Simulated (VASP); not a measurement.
# CrB2 under strain, part 7 of 7

Aim: follow the pressure of CrB2 through compression, expansion and shear. All runs use r2SCAN. Left out of this account: 1 further run (fields: a reference on another mesh). The start is a cell from a database of measured crystal structures.

VASP 6.6.1; r2SCAN, spin-polarised from a ferromagnetic start (one magnetic atom a cell); plane waves and PAW (Cr_pv, B).

Still holding for the runs below: The cell holds one magnetic atom, so no antiferromagnetic order fits into it.

So far, pressure (GPa): step 2 (bands, cell as listed) 0.866; step 4 (cell volume +8.0 %) -15.5; step 5 (bands, sheared, principal strains -1.9, +0.3, +1.6 %) 1.32; step 6 (cell volume -4.0 %) 12.5; step 7 (cell volume -8.0 %) 25.4.

### Step 8. Bands, atoms displaced by up to 0.27 Å

The atoms are moved off their sites at random, as a crude picture of disorder.

INCAR

```
SYSTEM = CrB2
PREC = Accurate
ENCUT = 420
EDIFF = 1E-06
NELM = 100
ISMEAR = -1
SIGMA = 0.05
LREAL = .FALSE.
ALGO = Normal
METAGGA = R2SCAN
LASPH = .TRUE.
NBANDS = 25
ISPIN = 2
MAGMOM = 3 0 0
LMAXMIX = 4
LORBIT = 11
LWAVE = .FALSE.
LCHARG = .FALSE.
KPAR = 4
```

POSCAR

```
CrB2
1.0
    2.9700000000      0.0000000000      0.0000000000
   -1.4850000000      2.5720954492      0.0000000000
    0.0000000000      0.0000000000      3.0700000000
Cr B
1 2
Direct
   -0.0355250000     -0.0140700000     -0.0044840000
    0.2919020000      0.7008380000      0.5598960000
    0.6933740000      0.3693940000      0.5136650000
```

KPOINTS

```
Automatic mesh
0
Gamma
12 12 10
0 0 0
```

KPOINTS_OPT

```
Line mode
16
Line-mode
Reciprocal
  0.00000000   0.00000000   0.00000000 GAMMA
  0.50000000   0.00000000   0.00000000 M

  0.50000000   0.00000000   0.00000000 M
  0.33333333   0.33333333   0.00000000 K

  0.33333333   0.33333333   0.00000000 K
  0.00000000   0.00000000   0.00000000 GAMMA

  0.00000000   0.00000000   0.00000000 GAMMA
  0.00000000   0.00000000   0.50000000 A

  0.00000000   0.00000000   0.50000000 A
  0.50000000   0.00000000   0.50000000 L

  0.50000000   0.00000000   0.50000000 L
  0.33333333   0.33333333   0.50000000 H

  0.33333333   0.33333333   0.50000000 H
  0.00000000   0.00000000   0.50000000 A

  0.50000000   0.00000000   0.50000000 L
  0.50000000   0.00000000   0.00000000 M

  0.33333333   0.33333333   0.00000000 K
  0.33333333   0.33333333   0.50000000 H
```

Potentials, in the order of the species: Cr_pv and B (PBE family, release 64).

Run with:

```
mpirun -np 4 vasp_std
```

The program printed:

```text
[... set-up lines as in an earlier step ...]
 entering main loop
       N       E                     dE             d eps       ncg     rms          rms(c)
DAV:   1     0.114304126010E+03    0.11430E+03   -0.73114E+03 73320   0.674E+02
DAV:   2    -0.336954270825E+02   -0.14800E+03   -0.13880E+03 79646   0.232E+02
DAV:   3    -0.383855737461E+02   -0.46901E+01   -0.46389E+01 83843   0.447E+01
DAV:   4    -0.384053623167E+02   -0.19789E-01   -0.19784E-01 81521   0.301E+00
DAV:   5    -0.384054624729E+02   -0.10016E-03   -0.10015E-03 84360   0.195E-01    0.264E+01
DAV:   6    -0.332485178235E+02    0.51569E+01   -0.30950E+01 78076   0.544E+01    0.189E+01
DAV:   7    -0.301395399790E+02    0.31090E+01   -0.99420E+00 76448   0.328E+01    0.527E+00
DAV:   8    -0.300859402403E+02    0.53600E-01   -0.31742E-01 83201   0.394E+00    0.300E+00
DAV:   9    -0.301617195982E+02   -0.75779E-01   -0.80321E-02 79514   0.190E+00    0.197E+00
DAV:  10    -0.301793974550E+02   -0.17678E-01   -0.22208E-02 81991   0.123E+00    0.113E+00
DAV:  11    -0.301805222544E+02   -0.11248E-02   -0.74273E-03 76393   0.568E-01    0.700E-01
DAV:  12    -0.301810232692E+02   -0.50101E-03   -0.10803E-03 84148   0.276E-01    0.409E-01
DAV:  13    -0.301811541588E+02   -0.13089E-03   -0.35861E-04 75856   0.134E-01    0.374E-01
DAV:  14    -0.301812623547E+02   -0.10820E-03   -0.71391E-05 80210   0.572E-02    0.128E-01
DAV:  15    -0.301812679863E+02   -0.56316E-05   -0.15262E-05 80785   0.358E-02    0.285E-02
DAV:  16    -0.301812711600E+02   -0.31736E-05   -0.33505E-06 81477   0.116E-02    0.780E-03
DAV:  17    -0.301812710785E+02    0.81497E-07   -0.27333E-07 37792   0.443E-03
   1 F= -.30181271E+02 E0= -.30176782E+02  d E =-.897868E-02  mag=     1.9813
 Start KPOINTS_OPT (optional k-point list driver)
k-point batch [1-144\144]
       N       E                     dE             ncg
DAV:   1     0.125477316117E+05   -0.83036E+05    14592
DAV:   2    -0.818540382856E+04   -0.20733E+05    15946
DAV:   3    -0.887558417547E+04   -0.69018E+03    16596
DAV:   4    -0.887854763883E+04   -0.29635E+01    16060
DAV:   5    -0.887856317034E+04   -0.15532E-01    16725
DAV:   6    -0.887856333526E+04   -0.16492E-03    16024
DAV:   7    -0.887856333717E+04   -0.19126E-05    12269
DAV:   8    -0.887856333738E+04   -0.21430E-06    10222
```

Run time: 6.2 min. Hardware: 4 MPI ranks of AMD EPYC 9R45, shared host; peak memory 3.1 GiB.

Parts of OUTCAR (step 8):

```text
   NELECT =      18.0000    total number of electrons

 E-fermi :  10.0885

 spin component 1
 k-point     1 :       0.0000    0.0000    0.0000
  band No.  band energies     occupation
    ...
      6       5.6582      1.00000
      7       6.6722      1.00000
      8       7.7827      1.00000
      9       9.4910      0.99999
     10       9.6493      0.99985
     11      11.4317      0.00000
     12      12.0895      0.00000
     13      13.5196      0.00000
     14      14.2331      0.00000
     15      17.5183      0.00000
    ...

 k-point     2 :       0.0833   -0.0000    0.0000
  band No.  band energies     occupation
    ...
      6       5.6923      1.00000
      7       6.6927      1.00000
      8       7.5874      1.00000
      9       9.4499      1.00000
     10       9.9459      0.94542
     11      11.1645      0.00000
     12      12.0877      0.00000
     13      12.5507      0.00000
     14      15.3660      0.00000
     15      17.5335      0.00000
    ...

  Total        2.3966184      1.2837282      0.6958321      0.9979405      0.7933122     -0.1785155
  in kB      163.7297377     87.7004381     47.5371487     68.1762829     54.1966979    -12.1956414
  external PRESSURE =      99.6557748 kB  Pullay stress =       0.0000000 kB

 POSITION                                       TOTAL-FORCE (eV/Angst)
 -----------------------------------------------------------------------------------
      1.40038      2.53591      3.05623        -0.175911      1.541291      1.437219
     -0.17380      1.80262      1.71888         3.712648      0.369631     -1.362205
      1.51077      0.95012      1.57695        -3.536737     -1.910922     -0.075014
 -----------------------------------------------------------------------------------
    total drift:                                0.000634      0.001780      0.016411

  FREE ENERGIE OF THE ION-ELECTRON SYSTEM (eV)
  ---------------------------------------------------
  free  energy   TOTEN  =       -30.1812710785 eV

  energy  without entropy=      -30.1722924011  energy(sigma->0) =      -30.17678174

 magnetization (x)
# of ion       s       p       d       tot
------------------------------------------
    1        0.028   0.014   2.058   2.100
    2       -0.013  -0.045   0.000  -0.057
    3       -0.013  -0.048   0.000  -0.060
--------------------------------------------------
tot          0.003  -0.078   2.058   1.983

[... 5 parts as in an earlier step ...]

[... 17 further parts left out ...]
```

This step gave:

| Item | Value |
| --- | --- |
| SCF cycles | 17 |
| irreducible k-points | 724 |
| symmetry operations | 1 |
| free energy (TOTEN) | -30.18 eV |
| energy at zero smearing | -30.18 eV |
| Fermi energy | 10.09 eV |
| pressure | 9.966 GPa |
| moment of the cell, from the last line of the log | 1.981 μB |

Spin moment in the PAW sphere by atom:

| atom | spin moment in the PAW sphere (μB) |
| --- | --- |
| Cr1 | 2.10 |
| B2 | -0.06 |
| B3 | -0.06 |

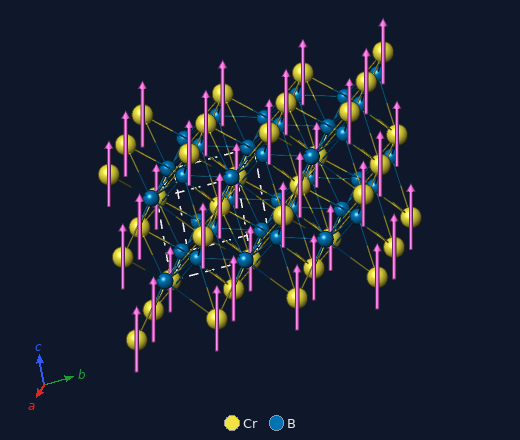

Spin moment in the PAW sphere as arrows, the longest 2.1 μB. Up and down stand for the sign. Arrows give size and sign along the axis of quantisation, drawn up and down the page. 3×3×2 cells are drawn. Some periodic images of atoms are drawn too.

Spin up. The electronic bands at the labelled points (eV, zero at the Fermi level; # counts the bands kept):

| point | #3 | #4 | #5 | #6 | #7 | #8 | #9 | #10 |
| --- | --- | --- | --- | --- | --- | --- | --- | --- |
| Γ | -3.42 | -2.31 | -0.60 | -0.44 | 1.34 | 2.00 | 3.43 | 4.14 |
| M | -3.71 | -3.15 | -0.77 | -0.32 | 0.09 | 2.00 | 2.79 | 5.96 |
| K | -3.29 | -2.61 | -1.04 | -0.99 | -0.73 | 2.01 | 5.72 | 6.38 |
| Γ | -3.42 | -2.31 | -0.60 | -0.44 | 1.34 | 2.00 | 3.43 | 4.14 |
| A | -2.35 | -2.10 | -1.80 | -1.17 | -1.11 | 1.51 | 2.01 | 7.59 |
| L | -5.40 | -3.85 | -0.85 | -0.17 | 1.91 | 2.11 | 2.94 | 3.14 |
| H | -4.84 | -4.22 | -0.90 | 1.43 | 1.91 | 1.99 | 2.10 | 2.41 |
| A | -2.35 | -2.10 | -1.80 | -1.17 | -1.11 | 1.51 | 2.01 | 7.59 |
| jump to L | -5.40 | -3.85 | -0.85 | -0.17 | 1.91 | 2.11 | 2.94 | 3.14 |
| M | -3.71 | -3.15 | -0.77 | -0.32 | 0.09 | 2.00 | 2.79 | 5.96 |
| jump to K | -3.29 | -2.61 | -1.04 | -0.99 | -0.73 | 2.01 | 5.72 | 6.38 |
| H | -4.84 | -4.22 | -0.90 | 1.43 | 1.91 | 1.99 | 2.10 | 2.41 |

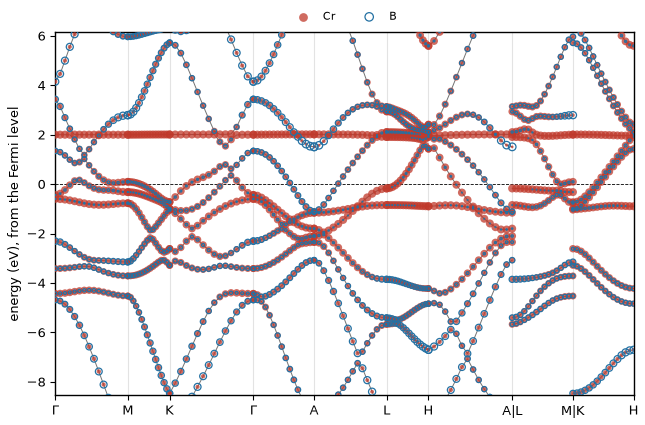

Electronic bands along the path; dots are coloured as in the legend, and their area grows with the weight.

Spin down. The electronic bands at the labelled points (eV, zero at the Fermi level; # counts the bands kept):

| point | #1 | #2 | #3 | #4 | #5 | #6 | #7 | #8 |
| --- | --- | --- | --- | --- | --- | --- | --- | --- |
| Γ | -3.88 | -3.15 | -2.18 | -1.23 | 1.12 | 1.63 | 3.20 | 4.29 |
| M | -10.53 | -3.79 | -2.79 | -1.63 | 0.74 | 2.42 | 2.78 | 3.15 |
| K | -9.36 | -8.16 | -2.48 | -1.36 | 1.30 | 1.49 | 2.25 | 6.04 |
| Γ | -3.88 | -3.15 | -2.18 | -1.23 | 1.12 | 1.63 | 3.20 | 4.29 |
| A | -9.09 | -2.52 | -1.10 | -0.48 | 0.29 | 0.74 | 1.76 | 2.42 |
| L | -9.33 | -5.04 | -4.73 | -3.94 | 2.58 | 2.93 | 4.00 | 4.19 |
| H | -8.96 | -6.66 | -4.35 | -3.62 | 2.93 | 3.52 | 3.83 | 4.02 |
| A | -9.09 | -2.52 | -1.10 | -0.48 | 0.29 | 0.74 | 1.76 | 2.42 |
| jump to L | -9.33 | -5.04 | -4.73 | -3.94 | 2.58 | 2.93 | 4.00 | 4.19 |
| M | -10.53 | -3.79 | -2.79 | -1.63 | 0.74 | 2.42 | 2.78 | 3.15 |
| jump to K | -9.36 | -8.16 | -2.48 | -1.36 | 1.30 | 1.49 | 2.25 | 6.04 |
| H | -8.96 | -6.66 | -4.35 | -3.62 | 2.93 | 3.52 | 3.83 | 4.02 |

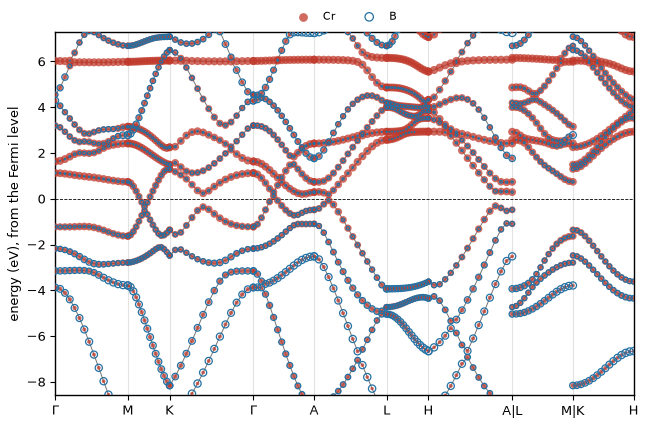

Electronic bands along the path; dots are coloured as in the legend, and their area grows with the weight.

Force by atom:

| atom | x (eV/Å) | y (eV/Å) | z (eV/Å) | size |
| --- | --- | --- | --- | --- |
| Cr1 | -0.18 | 1.54 | 1.44 | 2.11 |
| B2 | 3.71 | 0.37 | -1.36 | 3.97 |
| B3 | -3.54 | -1.91 | -0.08 | 4.02 |

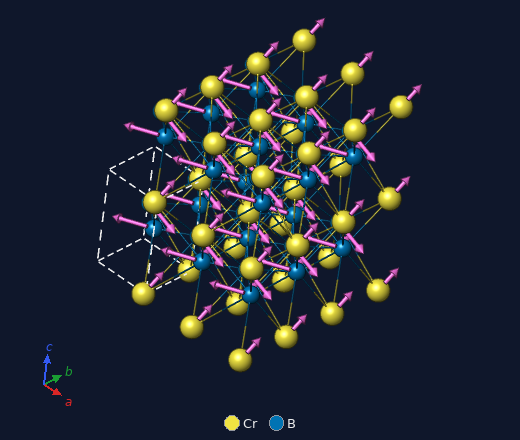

Force as arrows, the longest 4.02 eV/Å. 3×3×2 cells are drawn. Some periodic images of atoms are drawn too.

 The pressure is 9.97 GPa, and the symmetry operations fall from 24 to 1.

### Step 9. Side by side

| cell | mesh | pressure (GPa) | gap (eV) | largest moment (μB) |
| --- | --- | --- | --- | --- |
| cell as listed | 12×12×10 | 0.87 | none | 2.13 |
| volume times 1.04 | 12×12×10 | -8.17 | none | 2.24 |
| volume times 1.08 | 12×12×10 | -15.50 | none | 2.34 |
| sheared, principal strains -1.9, +0.3, +1.6 % | 12×12×10 | 1.32 | none | 2.12 |
| volume times 0.96 | 12×12×10 | 12.46 | none | 2.06 |
| volume times 0.92 | 12×12×10 | 25.41 | none | 1.90 |
| atoms displaced by up to 0.27 Å | 12×12×10 | 9.97 | none | 2.10 |

### Step 10. Summary of results

| Quantity | Value |
| --- | --- |
| pressure, cell as listed | 0.866 GPa |
| pressure, volume times 1.04 | -8.17 GPa |
| pressure, volume times 1.08 | -15.5 GPa |
| pressure, sheared, principal strains -1.9, +0.3, +1.6 % | 1.32 GPa |
| pressure, volume times 0.96 | 12.5 GPa |
| pressure, volume times 0.92 | 25.4 GPa |
| pressure, atoms displaced by up to 0.27 Å | 9.97 GPa |
| bulk modulus at the listed volume, shape and positions held | 253 GPa |

The slope of pressure against ln V at the listed volume gives a bulk modulus of 253 GPa at fixed shape and positions. The largest moment goes from 1.90 μB at the smallest volume to 2.34 μB at the largest. Only the typed magnetic starts were tried, so the magnetic ground state may differ and with it the other results. Only ferromagnetic starts were used, while the crystal orders antiferromagnetically, so what depends on the order belongs to another state.

[Lines on the potential files, build, host, timing and source positions are cut from VASP's logs without a mark.]

[Logs are printed without paths, hosts, clocks, repeated set-up lines and the standing remarks that a program may print on its own settings, such as how far it seeks lower states.]

[Hosts, paths, dates, database ids (printed as entryN), source tags and the programs' standing remarks are cut or masked in the printed files.]

[A measured line is paired with the nearest computed mode of its activity, which favours agreement.]

[In band tables of VASP the shares of atoms and orbitals are scaled to a sum of 1 inside the atoms' spheres.]
